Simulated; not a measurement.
# NaIrO₃: crystal structure

NaIrO₃ in the orthorhombic space group Cmcm; a = 3.102 Å, b = 10.402 Å and c = 7.219 Å. This is the relaxed structure, by PBE.

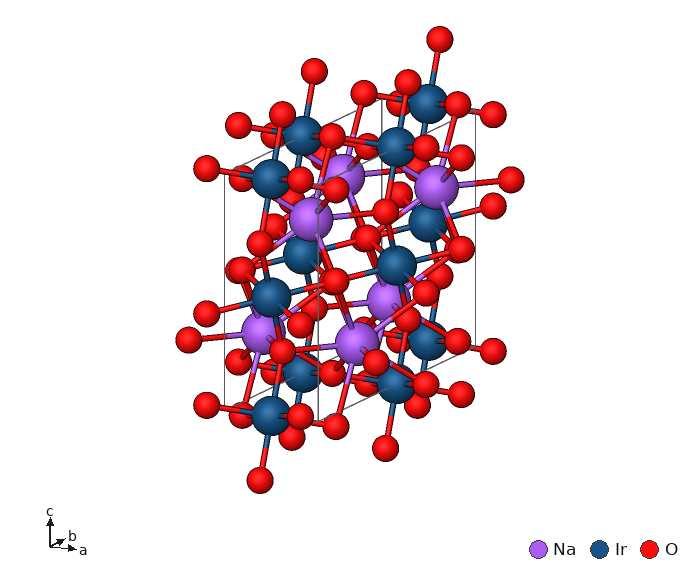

Thin lines mark the conventional cell. Atoms beyond the cell are drawn where they complete the neighbours of those inside.

Each Na has eight O neighbours, two at 2.40 Å and six at 2.54–2.62 Å. Each Ir has six O neighbours, 1.95–1.99 Å away, at the corners of a distorted octahedron. The IrO₆ octahedra share edges and corners with one another. The bonds link all atoms into one three-dimensional net.

The conventional cell holds 4 formula units in 233.0 Å³, which makes a density of 7.50 g/cm³.

Measured cost: 71 s on 4 threads of Arm Neoverse V2, shared host (cell relaxation, PBE, NaIrO3, 10 atoms, k-mesh 10×10×4, cutoff 420 eV).
